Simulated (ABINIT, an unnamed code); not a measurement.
# NbC (Niobocarbide): from the cell to the phonon bands, part 3 of 4

How does NbC (Niobocarbide) vibrate, and is this structure a minimum?

ABINIT 10.8.3; DFT PBEsol, scalar-relativistic, plane waves, PseudoDojo norm-conserving pseudopotentials.

So far. Step 4 (Self-consistent run for the response): The cell stands at -0.77 GPa: the relaxation ran with a smoothed and higher cutoff, and the difference is a stress of the finite basis. Step 5 (Linear response at Γ): The acoustic modes at Γ come out as far as 5.7 cm⁻¹ from zero, where they should vanish, a small numerical error. The relaxed cell has a = 4.452 Å (conventional setting).

## (7) Dispersion

anaddb transforms the dynamical matrices to force constants and back along the path; points of the mesh come back as solved, but for the sum rule and, in polar crystals, the LO-TO term at Γ; the rest is interpolation.

The input, anaddb.abi:

```
ddb_filepath "all_DDB"
output_file "anaddb.abo"
outdata_prefix "anaddb"
ifcflag 1
ngqpt 2 2 2
nqshft 1
q1shft 0.0 0.0 0.0
asr 1
chneut 0
dipdip 0
dipquad 0
quadquad 0
enunit 0
eivec 0
nph1l 62
qph1l 
    0.0 0.0 0.0 1.0
    0.05 0.0 0.05 1.0
    0.1 0.0 0.1 1.0
    0.15 0.0 0.15 1.0
    0.2 0.0 0.2 1.0
    0.25 0.0 0.25 1.0
    0.3 0.0 0.3 1.0
    0.35 0.0 0.35 1.0
    0.4 0.0 0.4 1.0
    0.45 0.0 0.45 1.0
    0.5 0.0 0.5 1.0
    0.5125 0.025 0.5125 1.0
    0.525 0.05 0.525 1.0
    0.5375 0.075 0.5375 1.0
    0.55 0.1 0.55 1.0
    0.5625 0.125 0.5625 1.0
    0.575 0.15 0.575 1.0
    0.5875 0.175 0.5875 1.0
    0.6 0.2 0.6 1.0
    0.6125 0.225 0.6125 1.0
    0.625 0.25 0.625 1.0
    0.375 0.375 0.75 1.0
    0.3375 0.3375 0.675 1.0
    0.3 0.3 0.6 1.0
    0.2625 0.2625 0.525 1.0
    0.225 0.225 0.45 1.0
    0.1875 0.1875 0.375 1.0
    0.15 0.15 0.3 1.0
    0.1125 0.1125 0.225 1.0
    0.075 0.075 0.15 1.0
    0.0375 0.0375 0.075 1.0
    0.0 0.0 0.0 1.0
    0.05 0.05 0.05 1.0
    0.1 0.1 0.1 1.0
    0.15 0.15 0.15 1.0
    0.2 0.2 0.2 1.0
    0.25 0.25 0.25 1.0
    0.3 0.3 0.3 1.0
    0.35 0.35 0.35 1.0
    0.4 0.4 0.4 1.0
    0.45 0.45 0.45 1.0
    0.5 0.5 0.5 1.0
    0.5 0.475 0.525 1.0
    0.5 0.45 0.55 1.0
    0.5 0.425 0.575 1.0
    0.5 0.4 0.6 1.0
    0.5 0.375 0.625 1.0
    0.5 0.35 0.65 1.0
    0.5 0.325 0.675 1.0
    0.5 0.3 0.7 1.0
    0.5 0.275 0.725 1.0
    0.5 0.25 0.75 1.0
    0.5 0.225 0.725 1.0
    0.5 0.2 0.7 1.0
    0.5 0.175 0.675 1.0
    0.5 0.15 0.65 1.0
    0.5 0.125 0.625 1.0
    0.5 0.1 0.6 1.0
    0.5 0.075 0.575 1.0
    0.5 0.05 0.55 1.0
    0.5 0.025 0.525 1.0
    0.5 0.0 0.5 1.0
```

The input, mrgddb.in:

```
all_DDB
merged
3
dfpt_gammao_DDB
dfpt_qo_DS1_DDB
dfpt_qo_DS2_DDB
```

The run is started by

```console
> mrgddb < mrgddb.in > mrgddb.log
> OMP_NUM_THREADS=1 anaddb anaddb.abi > anaddb.log
```

anaddb.abo, the main output file:

```text
[banners, grids, parts of the stress and lines that vanish by symmetry left out]
-outvars_anaddb: echo values of input variables ----------------------

 Flags :
[...]
Phonon wavevector (reduced coordinates) :  0.00000  0.00000  0.00000
 Phonon energies in Hartree :
[...]
Phonon frequencies in cm-1    :
-  0.000000E+00  0.000000E+00  0.000000E+00  5.423754E+02  5.423754E+02
-  5.423754E+02
[...]
Phonon wavevector (reduced coordinates) :  0.05000  0.00000  0.05000
 Phonon energies in Hartree :
[...]
Phonon frequencies in cm-1    :
-  2.517900E+01  2.517900E+01  4.520675E+01  5.445779E+02  5.445779E+02
-  5.446928E+02
[...]
Phonon wavevector (reduced coordinates) :  0.10000  0.00000  0.10000
 Phonon energies in Hartree :
[...]
Phonon frequencies in cm-1    :
-  4.982157E+01  4.982157E+01  8.721170E+01  5.505021E+02  5.505021E+02
-  5.512871E+02
[...]
Phonon wavevector (reduced coordinates) :  0.15000  0.00000  0.15000
 Phonon energies in Hartree :
[...]
Phonon frequencies in cm-1    :
-  7.420204E+01  7.420204E+01  1.240323E+02  5.582765E+02  5.582765E+02
-  5.609995E+02
[...]
Phonon wavevector (reduced coordinates) :  0.20000  0.00000  0.20000
 Phonon energies in Hartree :
[...]
Phonon frequencies in cm-1    :
-  9.912685E+01  9.912685E+01  1.553091E+02  5.654221E+02  5.654221E+02
-  5.719043E+02
  Phonon wavevector (reduced coordinates) :  0.25000  0.00000  0.25000
 Phonon energies in Hartree :
[...]
Phonon frequencies in cm-1    :
-  1.248606E+02  1.248606E+02  1.816637E+02  5.697379E+02  5.697379E+02
-  5.818478E+02
  Phonon wavevector (reduced coordinates) :  0.30000  0.00000  0.30000
 Phonon energies in Hartree :
[...]
Phonon frequencies in cm-1    :
-  1.504421E+02  1.504421E+02  2.036684E+02  5.701225E+02  5.701225E+02
-  5.892695E+02
  Phonon wavevector (reduced coordinates) :  0.35000  0.00000  0.35000
 Phonon energies in Hartree :
[...]
Phonon frequencies in cm-1    :
-  1.738816E+02  1.738816E+02  2.213153E+02  5.669709E+02  5.669709E+02
-  5.937160E+02
  Phonon wavevector (reduced coordinates) :  0.40000  0.00000  0.40000
 Phonon energies in Hartree :
[...]
Phonon frequencies in cm-1    :
-  1.928147E+02  1.928147E+02  2.342035E+02  5.620136E+02  5.620136E+02
-  5.957440E+02
  Phonon wavevector (reduced coordinates) :  0.45000  0.00000  0.45000
 Phonon energies in Hartree :
[...]
Phonon frequencies in cm-1    :
-  2.051297E+02  2.051297E+02  2.419894E+02  5.576405E+02  5.576405E+02
-  5.963737E+02
  Phonon wavevector (reduced coordinates) :  0.50000  0.00000  0.50000
 Phonon energies in Hartree :
[...]
Phonon frequencies in cm-1    :
-  2.094014E+02  2.094014E+02  2.445806E+02  5.559118E+02  5.559118E+02
-  5.964741E+02
  Phonon wavevector (reduced coordinates) :  0.51250  0.02500  0.51250
 Phonon energies in Hartree :
[...]
Phonon frequencies in cm-1    :
-  2.092484E+02  2.094019E+02  2.442395E+02  5.560701E+02  5.563531E+02
-  5.966237E+02
  Phonon wavevector (reduced coordinates) :  0.52500  0.05000  0.52500
 Phonon energies in Hartree :
[...]
Phonon frequencies in cm-1    :
-  2.087880E+02  2.093961E+02  2.432193E+02  5.565410E+02  5.576654E+02
-  5.970669E+02
  Phonon wavevector (reduced coordinates) :  0.53750  0.07500  0.53750
 Phonon energies in Hartree :
[...]
Phonon frequencies in cm-1    :
-  2.080172E+02  2.093643E+02  2.415291E+02  5.573123E+02  5.598133E+02
-  5.977865E+02
[...]
Phonon wavevector (reduced coordinates) :  0.50000  0.47500  0.52500
 Phonon energies in Hartree :
[...]
Phonon frequencies in cm-1    :
-  1.215103E+02  1.219116E+02  1.676004E+02  5.983191E+02  5.990930E+02
-  6.603190E+02
  Phonon wavevector (reduced coordinates) :  0.50000  0.45000  0.55000
 Phonon energies in Hartree :
[...]
Phonon frequencies in cm-1    :
-  1.287162E+02  1.301533E+02  1.713480E+02  5.960330E+02  5.990379E+02
-  6.563594E+02
  Phonon wavevector (reduced coordinates) :  0.50000  0.42500  0.57500
 Phonon energies in Hartree :
[...]
Phonon frequencies in cm-1    :
-  1.392530E+02  1.419899E+02  1.769689E+02  5.925281E+02  5.989567E+02
-  6.500882E+02
  Phonon wavevector (reduced coordinates) :  0.50000  0.40000  0.60000
 Phonon energies in Hartree :
[...]
Phonon frequencies in cm-1    :
-  1.515985E+02  1.555426E+02  1.836910E+02  5.882309E+02  5.988625E+02
-  6.419833E+02
  Phonon wavevector (reduced coordinates) :  0.50000  0.37500  0.62500
 Phonon energies in Hartree :
[...]
Phonon frequencies in cm-1    :
-  1.643832E+02  1.691911E+02  1.906763E+02  5.836723E+02  5.987689E+02
-  6.326844E+02
  Phonon wavevector (reduced coordinates) :  0.50000  0.35000  0.65000
 Phonon energies in Hartree :
[...]
Phonon frequencies in cm-1    :
-  1.765197E+02  1.816982E+02  1.971314E+02  5.794182E+02  5.986870E+02
-  6.229652E+02
[...]
Phonon wavevector (reduced coordinates) :  0.50000  0.02500  0.52500
 Phonon energies in Hartree :
[...]
Phonon frequencies in cm-1    :
-  2.091425E+02  2.093579E+02  2.439015E+02  5.562948E+02  5.567227E+02
-  5.967703E+02
  Phonon wavevector (reduced coordinates) :  0.50000  0.00000  0.50000
 Phonon energies in Hartree :
[...]
Phonon frequencies in cm-1    :
-  2.094014E+02  2.094014E+02  2.445806E+02  5.559118E+02  5.559118E+02
-  5.964741E+02
-
```

Numbers from this step:

```
lowest frequency on the path : 0 cm⁻¹
```

Anaddb. Phonon branches along the path, in cm⁻¹:

```
    point  branch 1  branch 2  branch 3  branch 4  branch 5  branch 6
        Γ         0         0         0       542       542       542
        X       209       209       245       556       556       596
        U       194       206       213       568       591       607
jump to K       194       206       213       568       591       607
        Γ         0         0         0       542       542       542
        L       119       119       166       599       599       662
        W       205       206       206       572       598       598
        X       209       209       245       556       556       596
```

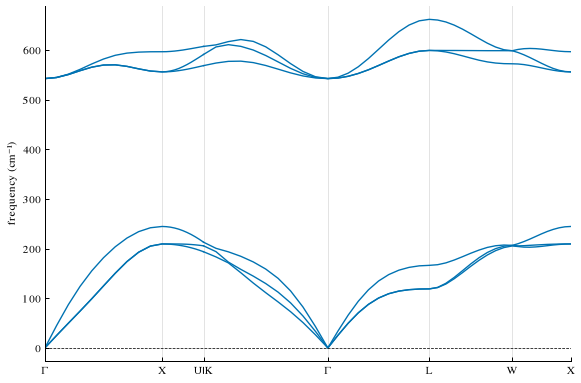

Phonon branches along the path.

All branches are real along the path.

## (8) Sums over the zone

Sums over the zone need many more wavevectors than were solved, so the interpolation is sampled on a dense mesh.

The input, anaddb.abi:

```
ddb_filepath "all_DDB"
output_file "anaddb.abo"
outdata_prefix "anaddb"
ifcflag 1
ngqpt 2 2 2
nqshft 1
q1shft 0.0 0.0 0.0
asr 1
chneut 0
dipdip 0
dipquad 0
quadquad 0
prtdos 2
ng2qpt 18 18 18
dosdeltae 4.5563e-06
ntemper 11
temperinc 100.0
tempermin 0.0
```

The run is started by

```console
> OMP_NUM_THREADS=1 anaddb anaddb.abi > anaddb.log
```

anaddb.abo, the main output file:

```text
-outvars_anaddb: echo values of input variables ----------------------

 Flags :
     ifcflag         1
 Miscellaneous information :
         asr         1
      chneut         0
 Interatomic Force Constants Inputs :
      dipdip         0
     dipquad         0
    quadquad         0
      ifcana         0
      ifcout         0
 Description of grid 1 :
        brav         1
       ngqpt         2         2         2
      nqshft         1
      q1shft
                     0.00000000E+00  0.00000000E+00  0.00000000E+00
 Phonon DOS information :
   dosdeltae  4.55630000E-06
    dossmear  4.55633525E-06
 Description of grid 2 (Fourier interp. or BZ sampling):
      ng2qpt        18        18        18
      ngrids         4
      q2shft         0.00000000E+00  0.00000000E+00  0.00000000E+00

================================================================================

 read the DDB information and perform some checks

  ==== Info on the Cryst% object ====
 Real(R)+Recip(G) space primitive vectors, cartesian coordinates (Bohr,Bohr^-1):
 R(1)=  0.0000000  4.2063966  4.2063966  G(1)= -0.1188666  0.1188666  0.1188666
 R(2)=  4.2063966  0.0000000  4.2063966  G(2)=  0.1188666 -0.1188666  0.1188666
 R(3)=  4.2063966  4.2063966  0.0000000  G(3)=  0.1188666  0.1188666 -0.1188666
 Unit cell volume ucvol=  1.4885405E+02 bohr^3
 Angles (23,13,12)=  6.00000000E+01  6.00000000E+01  6.00000000E+01 degrees
 Time-reversal symmetry is present
 Reduced atomic positions [iatom, xred, symbol]:
    1)    0.0000000  0.0000000  0.0000000  Nb
    2)    0.5000000  0.5000000  0.5000000   C

 DDB file with 3 blocks has been read.

================================================================================

 Calculation of the interatomic forces

       Homogeneous q point set in the B.Z.
 Grid q points  :        8
  1)   0.00000000E+00  0.00000000E+00  0.00000000E+00
  2)   5.00000000E-01  0.00000000E+00  0.00000000E+00
  3)   0.00000000E+00  5.00000000E-01  0.00000000E+00
  4)   5.00000000E-01  5.00000000E-01  0.00000000E+00
  5)   0.00000000E+00  0.00000000E+00  5.00000000E-01
  6)   5.00000000E-01  0.00000000E+00  5.00000000E-01
  7)   0.00000000E+00  5.00000000E-01  5.00000000E-01
  8)   5.00000000E-01  5.00000000E-01  5.00000000E-01

 The interatomic forces have been obtained

================================================================================

 Calculation of phonon density of states

 Average speed of sound partial sums:     0.1752639748E-02 (at units)
-                                   =           3.8342 [km/s]

 Debye frequency from partial sums:     0.1289009450E-02 (Ha)
-                                 =     0.8481274753E+01 (THz)
-Debye temperature from partial sums:     0.4070369911E+03 (K)

 Average speed of sound:     0.2226510706E-02 (at units)
-                      =           4.8709 [km/s]

 Debye frequency from DOS:     0.1637526105E-02 (Ha)
-                        =     0.1077440418E+02 (THz)
-Debye temperature from DOS:     0.5170898465E+03 (K)

-
```

Numbers from this step:

* share of modes beyond 3i cm⁻¹ on the dense interpolated mesh: 0

The phonon density of states has structure finer than the step of the table below, so its rows give means over 50 cm⁻¹, whole bins alone (the curve runs from -30 to 690 cm⁻¹). Peaks (cm⁻¹: height): 202.0: 0.0387, 574.0: 0.0710, 598.0: 0.0677.

Tetrahedra. Table of phonon density of states by wavenumber; means over each step:

```
wavenumber (cm⁻¹)  phonon density of states (1/cm⁻¹/cell)
                0                                  1.2e-5
               50                                 0.00110
              100                                 0.00766
              150                                  0.0230
              200                                  0.0269
              250                                 0.00136
              300                                       0
              350                                       0
              400                                       0
              450                                       0
              500                                       0
              550                                  0.0149
              600                                  0.0399
              650                                 0.00509
```

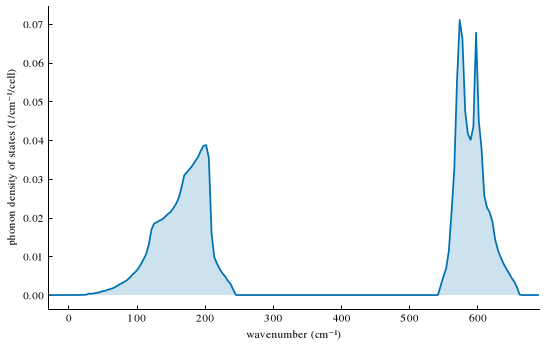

Phonon density of states against wavenumber.

[end of part 3 of 4]

[Host names and launcher messages were left out of these logs when they were recorded.]

[Logs are printed without paths, hosts, clocks, repeated set-up lines and the standing remarks that a program may print on its own settings, such as how far it seeks lower states.]

[Hosts, paths, dates, database ids (printed as entryN), source tags and the programs' standing remarks are cut or masked in the printed files.]
